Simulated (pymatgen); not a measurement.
# Powder pattern of LiBH₄

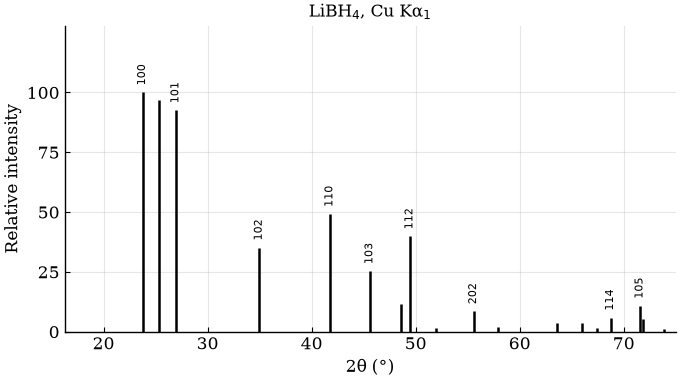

LiBH₄, hexagonal, space group P6₃mc (No. 186); a = 4.323 Å and c = 7.037 Å. This is a computed pattern, not a measured one: kinematic X-ray intensities for Cu Kα₁ radiation (1.5406 Å) from 0° to 75°, with the atoms at rest and neutral spherical atoms. Lines under 0.5 % of the strongest are left out.

The highest line, (100), stands at 2θ = 23.75° (d = 3.744 Å). The next strongest, (002) at 25.29°, reaches 97 % of it. Beyond 51° no line exceeds 11 %; atomic scattering factors for X-rays fall with angle. Seven lines reach a fifth of the strongest: (100), (002), (101), (102), (110), (103) and (112).

The nine strongest lines:

| 2θ (°) | d (Å) | hkl | planes | relative intensity |
| --- | --- | --- | --- | --- |
| 23.75 | 3.744 | 100 | 6 | 100 |
| 25.29 | 3.518 | 002 | 2 | 97 |
| 26.95 | 3.305 | 101 | 12 | 93 |
| 34.97 | 2.564 | 102 | 12 | 35 |
| 41.76 | 2.161 | 110 | 6 | 49 |
| 45.60 | 1.988 | 103 | 12 | 25 |
| 48.60 | 1.872 | 200 | 6 | 11 |
| 49.45 | 1.842 | 112 | 12 | 40 |
| 71.57 | 1.317 | 105 | 12 | 11 |

Measured cost: 1.2 s on 1 thread of Arm Neoverse V2, shared host (pymatgen, X-ray powder pattern, LiBH4).
